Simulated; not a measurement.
**Single-point calculation, with input and output: Lu₃Al**

System: Lu₃Al (P6₃/mmc, 8 atoms in the cell).
Method: DFT PBEsol, scalar-relativistic, plane waves, PAW, no spin polarisation.

The structure derives from a Materials Project entry. Figures and captions count atoms from 1; the log counts them from 0 in places.

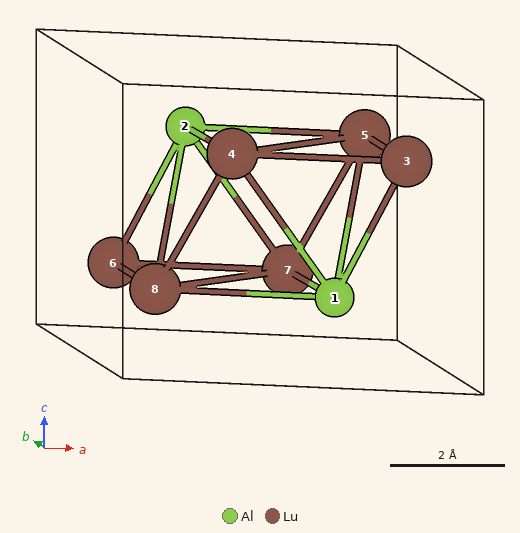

**Figure 1.** The structure as given in the input (ball-and-stick view of the cell of the calculation, seen slightly off an axis; atoms are numbered from 1 in the order of the input). An atom can appear more than once, as a periodic image.

Input file:
```yaml
crystal:
  lattice:
    - [6.63108044, 0.0, 0.0]
    - [-3.31554022, 5.74268411, 0.0]
    - [0.0, 0.0, 5.25106264]
  atoms:
    - { symbol: Al, position: [0.6666666667, 0.3333333333, 0.25] }
    - { symbol: Al, position: [0.3333333333, 0.6666666667, 0.75] }
    - { symbol: Lu, position: [0.82761382, 0.17238618, 0.75] }
    - { symbol: Lu, position: [0.34477236, 0.17238618, 0.75] }
    - { symbol: Lu, position: [0.82761382, 0.65522764, 0.75] }
    - { symbol: Lu, position: [0.17238618, 0.82761382, 0.25] }
    - { symbol: Lu, position: [0.65522764, 0.82761382, 0.25] }
    - { symbol: Lu, position: [0.17238618, 0.34477236, 0.25] }
basis:
  ecutwfc: 420
kpoints:
  mp_grid: { grid: [3, 3, 4] }
hamiltonian:
  xc: pbesol
scf:
  occupations: { method: gaussian, width: 0.1 }
output:
  forces: true
  stress: true
  eigenvalues: true
```

Hardware: 8 threads of Intel Xeon @ 2.50GHz (Skylake/Cascade Lake), 32 GiB of memory available, shared host.

Launched with:
```bash
dft run input.yaml --threads 8 --pin off --max-ram 14336MiB --backend cpu --events-out ev --progress --plain --runs-dir out
```

What the program printed:
```
Engine: dft, x86_64-unknown-linux-gnu
Pseudopotentials: kind: paw
Pseudopotential: Al, paw, valence charge 3, recommended cutoff 420 eV (normal), Al.paw
Pseudopotential: Lu, paw, valence charge 25, recommended cutoff 420 eV (normal), Lu.paw
Functional definition: PBEsol
  exchange = pbesol_x
  correlation = pbesol_c
Crystal: 8 atoms, lattice volume = 199.962 Å³
Basis set: ecut = 420 eV, 3869 PW (Γ), exchange–correlation on 90×90×72 points (8 copies of the dense FFT grid, shifted against one another)
Bands: 94, of which v1, the nominal top of the filled ones, is band 78 counted from 1 (77 counted from 0)
Symmetry: 24 space group operations
Space group: P63/mmc (ITA 194), of the structure as read, at distance tolerance 5.8e-5 Å
k-points: 9 of 36
Non-local potential: Al, projectors of the file, l = 0: 2, l = 1: 2, l = 2: 1
Non-local potential: Lu, projectors of the file, l = 0: 3, l = 1: 2, l = 2: 2, l = 3: 3
PAW form: soft (Blöchl's): semilocal exchange-correlation on the pseudo side does not see the compensation charge
PAW frozen core: Al, regenerated for the run's functional, and the local potential with it (the file was generated under x = pbe(κ = 0.804, μ = 0.2195149727645171), c = pbe(β = 0.06672455060314922))
PAW frozen core: Lu, regenerated for the run's functional, and the local potential with it (the file was generated under x = pbe(κ = 0.804, μ = 0.2195149727645171), c = pbe(β = 0.06672455060314922))
PAW one-centre angular grid: Al, 110 points (default); XC on 64 Gauss nodes
PAW one-centre angular grid: Lu, 590 points (default); XC on 64 Gauss nodes
Initial density: superposition of atomic densities (neutral atoms: chi_scale 0, normalization atom), corrected by the library's trained network
Initial wavefunctions: pseudopotential atomic-orbital guess
Functional: x = pbesol(κ = 0.804, μ = 0.12345679012345678), c = pbesol(β = 0.046)
SCF iter   1: F=—  HF=-88719.683895 eV  |F-HF|=—  |Δ(HF+E_count)|=         —  Δρ=3.86e-3  dr2=6.86e-2  ethr=1.77e-3  ⟨swp⟩=7.6  Hψ=3717  notcnv=0  defer=4
preconditioner: auto → Resta (q_TF=auto, 2.618 Å⁻¹)  ε∞=7.9  [insulator: Δε(μ)=0.117 eV  Ē_g=11.957 eV  σ=0.100 eV  W_gap=0.53  n_scr=58 (ndim 8)  ℏωp=31.5 eV  f_vac=0.000  D(μ)=5.93/eV (n_scr^D=44)  ε∞_Penn≈7.9]
SCF iter   2: F=—  HF=-88719.658691 eV  |F-HF|=—  |Δ(HF+E_count)|=   2.52e-2  Δρ=2.38e-3  dr2=2.31e-2  ethr=4.40e-5  ⟨swp⟩=2.9  Hψ=1905  notcnv=0  defer=18
preconditioner: auto → Kerker (q_TF=auto, 2.618 Å⁻¹)  [metal: Δε(μ)=0.104 eV  Ē_g=11.999 eV  σ=0.100 eV  W_gap=0.49  n_scr=58 (ndim 8)  ℏωp=31.5 eV  f_vac=0.000  D(μ)=6.06/eV (n_scr^D=44)]
SCF iter   3: F=—  HF=-88719.658185 eV  |F-HF|=—  |Δ(HF+E_count)|=   5.07e-4  Δρ=1.55e-3  dr2=4.68e-3  ethr=1.48e-5  ⟨swp⟩=3.1  Hψ=1992  notcnv=0  defer=18
SCF iter   4: F=—  HF=-88719.652320 eV  |F-HF|=—  |Δ(HF+E_count)|=   5.87e-3  Δρ=4.96e-4  dr2=5.84e-4  ethr=3.00e-6  ⟨swp⟩=3.0  Hψ=1991  notcnv=0  defer=18
SCF iter   5: F=—  HF=-88719.652219 eV  |F-HF|=—  |Δ(HF+E_count)|=   1.01e-4  Δρ=1.82e-4  dr2=9.51e-5  ethr=3.74e-7  ⟨swp⟩=2.0  Hψ=1612  notcnv=0  defer=50
SCF iter   6: F=—  HF=-88719.652009 eV  |F-HF|=—  |Δ(HF+E_count)|=   2.09e-4  Δρ=5.91e-5  dr2=9.98e-6  ethr=6.10e-8  ⟨swp⟩=2.0  Hψ=1278  notcnv=0  defer=50
SCF iter   7: F=—  HF=-88719.652007 eV  |F-HF|=—  |Δ(HF+E_count)|=   2.00e-6  Δρ=2.02e-5  dr2=8.24e-7  ethr=6.40e-9  ⟨swp⟩=2.2  Hψ=1501  notcnv=0  defer=50
SCF iter   8: F=—  HF=-88719.652007 eV  |F-HF|=—  |Δ(HF+E_count)|=   2.93e-7  Δρ=1.17e-5  dr2=1.22e-7  ethr=5.28e-10  ⟨swp⟩=2.7  Hψ=1634  notcnv=0  defer=50
SCF iter   9: F=-88719.652007 eV  HF=-88719.652007 eV  |F-HF|=1.42e-8  |Δ(HF+E_count)|=   2.59e-8  Δρ=4.05e-6  dr2=1.70e-8  ethr=6.41e-11  ⟨swp⟩=14.0  Hψ=5330  notcnv=0
SCF 1 converged in 9 iterations: F = -88719.652007 eV  dr2 = 1.70e-8
  greatest PAW one-centre occupation: 0.998 electrons in one spin orbital (limit 2), on the Lu atom at site 7 (counted from 0), in its partial waves of l = 0
```

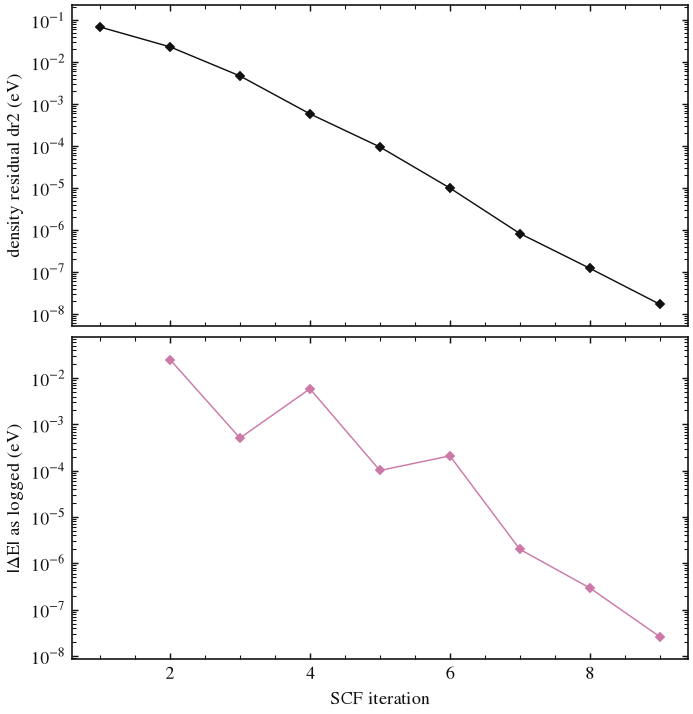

**Figure 2.** Convergence of the self-consistent field: density residual dr2 and size of the energy change against the SCF iteration. The residual falls at every step.

```
SCF converged after 9 iterations
Free energy (F): -88719.652007 eV
Harris-Foulkes:  -88719.652007 eV  (|F-HF|=1.42e-8)
Internal energy: -88719.620443 eV  (E = F + TS)
E sigma→0 (E₀):  -88719.636225 eV
Entropy (-TS):   -0.031564 eV (-3.946 meV/atom)
Fermi energy:    13.123687 eV
--- Per-component energies (eV) ---
  E_band       = -54.787389
  E_kinetic    = 2558.862755
  E_local      = -42819.134666  (includes V_loc(G=0)·N_el)
  E_nonlocal   = 3514.246619
  E_hartree    = 18104.419520
  E_xc         = -1376.047809
  E_vxc        = -1601.242191  (∫ρ·V_xc dr)
  E_paw        = -44443.756609  (= ΣΔE_a)
  E_vpaw       = 2083.614914  (= ΣTr[D̂ρ^β])
  E_aug_tail   = 0.000195  (compensation charges beyond the density's cutoff)
  E_ewald      = -24265.401730
  E_core_change = 7.191284  (= ΣΔE_core)
  E_smearing   = -0.031564  (= −TS)
  E_closure    = 0.000000  (closes the sum)
  Σ components = -88719.652007   (vs F -88719.652007, Δ=0.00e0)
--- Forces (eV/Å), atoms counted from 1 ---
  atom   1  Al     0.00000000     0.00000000     0.00000000
  atom   2  Al     0.00000000    -0.00000000     0.00000000
  atom   3  Lu     0.04616540    -0.02665361     0.00000000
  atom   4  Lu    -0.04616540    -0.02665361     0.00000000
  atom   5  Lu     0.00000000     0.05330722     0.00000000
  atom   6  Lu    -0.04616540     0.02665361     0.00000000
  atom   7  Lu     0.04616540     0.02665361     0.00000000
  atom   8  Lu     0.00000000    -0.05330722     0.00000000
  max |Σ_I F_I| component: 2.20e-17 eV/Å
--- Stress (GPa, compression-positive) ---
       -2.877498       0.000000       0.000000
        0.000000      -2.877498       0.000000
        0.000000       0.000000      -2.597669
  P = ⅓ Tr σ = -2.7842 GPa (-27.842 kbar)
--- Band table (eV; the first three rows and the last of 9) ---
  k-point 0: bands = ["-42.9932", "-42.9550", "-42.9550", "-42.9548", "-42.9362", "-42.9362", "-14.0407", "-13.9664", "-13.9073", "-13.8030", "-13.8030", "-13.7685", "-13.7685", "-13.7677", "-13.7677", "-13.6049", "-13.5270", "-13.5270", "-13.4604", "-13.4329", "-13.4329", "-13.4124", "-13.4124", "-13.4083", "5.9367", "8.1205", "8.1643", "8.1757", "8.1826", "8.1826", "8.1884", "8.1884", "8.1890", "8.1963", "8.1982", "8.2051", "8.2051", "8.2179", "8.2187", "8.2187", "8.2198", "8.2198", "8.2255", "8.2255", "8.2338", "8.2500", "8.2500", "8.2529", "8.2535", "8.2592", "8.2592", "8.2652", "8.2652", "8.2692", "8.2692", "8.2706", "8.2706", "8.2712", "8.2712", "8.2743", "8.2743", "8.2801", "8.2801", "8.2810", "8.2865", "8.2925", "8.3058", "8.4841", "10.7272", "10.7272", "10.9729", "11.0390", "11.1854", "11.3684", "11.3684", "12.5050", "12.5050", "12.8297", "12.9634", "12.9634", "13.1941", "13.4889", "14.8529", "14.8529", "14.9122", "14.9122", "15.1239", "16.3688", "16.3688", "16.7180", "16.9166", "17.2045", "17.2045", "17.5757"]
  k-point 1: bands = ["-42.9876", "-42.9605", "-42.9523", "-42.9523", "-42.9390", "-42.9390", "-14.0329", "-13.9893", "-13.8901", "-13.8901", "-13.8328", "-13.8252", "-13.8252", "-13.6361", "-13.6361", "-13.5766", "-13.5260", "-13.5129", "-13.5129", "-13.4376", "-13.4336", "-13.4336", "-13.4113", "-13.4113", "6.3744", "8.1144", "8.1702", "8.1818", "8.1819", "8.1841", "8.1841", "8.1899", "8.1899", "8.2052", "8.2061", "8.2061", "8.2062", "8.2062", "8.2127", "8.2228", "8.2241", "8.2241", "8.2265", "8.2351", "8.2351", "8.2403", "8.2414", "8.2414", "8.2472", "8.2512", "8.2512", "8.2621", "8.2621", "8.2636", "8.2636", "8.2746", "8.2746", "8.2761", "8.2761", "8.2770", "8.2770", "8.2836", "8.2839", "8.2839", "8.2841", "8.2950", "8.3000", "8.3302", "10.1814", "10.3243", "11.0424", "11.0424", "11.3791", "11.3791", "11.8084", "12.6302", "12.6302", "12.7153", "12.7153", "13.3040", "13.5271", "13.5510", "14.6835", "14.6835", "14.7949", "14.7949", "15.5669", "16.3007", "16.4418", "16.5828", "16.5828", "16.6503", "16.6504", "17.3520"]
  k-point 2: bands = ["-42.9741", "-42.9741", "-42.9456", "-42.9456", "-42.9456", "-42.9456", "-14.0137", "-14.0137", "-13.8981", "-13.8981", "-13.8981", "-13.8981", "-13.6798", "-13.6798", "-13.5288", "-13.5288", "-13.5288", "-13.5288", "-13.5076", "-13.5076", "-13.4266", "-13.4266", "-13.4266", "-13.4266", "7.4567", "7.4567", "8.1748", "8.1748", "8.1866", "8.1866", "8.1912", "8.1912", "8.1912", "8.1912", "8.2006", "8.2006", "8.2006", "8.2006", "8.2242", "8.2242", "8.2242", "8.2242", "8.2249", "8.2249", "8.2283", "8.2283", "8.2350", "8.2350", "8.2532", "8.2532", "8.2532", "8.2532", "8.2579", "8.2579", "8.2579", "8.2579", "8.2775", "8.2775", "8.2775", "8.2775", "8.2811", "8.2811", "8.2811", "8.2811", "8.2837", "8.2837", "8.2957", "8.2957", "9.6717", "9.6717", "11.4264", "11.4264", "11.4264", "11.4264", "12.6604", "12.6604", "12.6604", "12.6604", "12.9520", "12.9520", "13.7504", "13.7504", "14.3570", "14.3570", "14.3570", "14.3570", "15.8659", "15.8659", "16.4005", "16.4005", "16.4005", "16.4005", "16.8357", "16.8357"]
  k-point 8: bands = ["-42.9659", "-42.9659", "-42.9538", "-42.9538", "-42.9456", "-42.9456", "-13.8765", "-13.8765", "-13.8708", "-13.8708", "-13.8067", "-13.8067", "-13.7268", "-13.7268", "-13.6583", "-13.6583", "-13.5839", "-13.5839", "-13.5126", "-13.5126", "-13.4448", "-13.4448", "-13.4443", "-13.4443", "8.0641", "8.0641", "8.1849", "8.1849", "8.1930", "8.1930", "8.1984", "8.1984", "8.2104", "8.2104", "8.2148", "8.2148", "8.2164", "8.2164", "8.2215", "8.2215", "8.2253", "8.2253", "8.2257", "8.2257", "8.2382", "8.2382", "8.2387", "8.2387", "8.2453", "8.2453", "8.2477", "8.2477", "8.2579", "8.2579", "8.2588", "8.2588", "8.2630", "8.2630", "8.2704", "8.2704", "8.2708", "8.2708", "8.2744", "8.2744", "8.2807", "8.2807", "8.4364", "8.4364", "9.4212", "9.4212", "10.1361", "10.1361", "12.0834", "12.0834", "12.3497", "12.3497", "12.8873", "12.8873", "13.6050", "13.6050", "13.7854", "13.7854", "14.6534", "14.6534", "14.8406", "14.8406", "15.0366", "15.0366", "15.6707", "15.6707", "16.2922", "16.2922", "17.2167", "17.2167"]
```

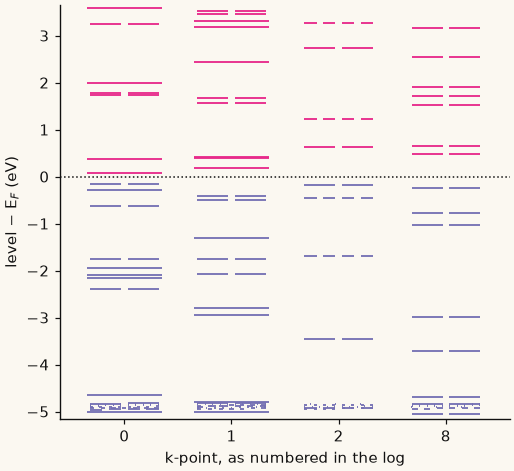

**Figure 3.** Kohn–Sham levels near the Fermi level (dotted) at the few k-points that the log prints; levels within 0.02 eV of each other stand side by side. The system is metallic on the full mesh.

Key numbers:

```json
{"quantity": "outcome", "value": "converged"}
{"quantity": "space group (tolerance 0.01 Å)", "value": "P6₃/mmc (194)"}
{"quantity": "electrons treated", "value": "156"}
{"quantity": "free energy", "value": "−88719.6520 eV"}
{"quantity": "Fermi energy", "value": "13.124 eV"}
{"quantity": "gap on the k-point mesh", "value": "none (metallic)"}
{"quantity": "pressure", "value": "−2.78 GPa"}
{"quantity": "largest force (length of the vector)", "value": "0.053 eV/Å"}
{"quantity": "wall time", "value": "2.5 s (CPU time 15 s)"}
{"quantity": "peak memory", "value": "1.1 GiB"}
```
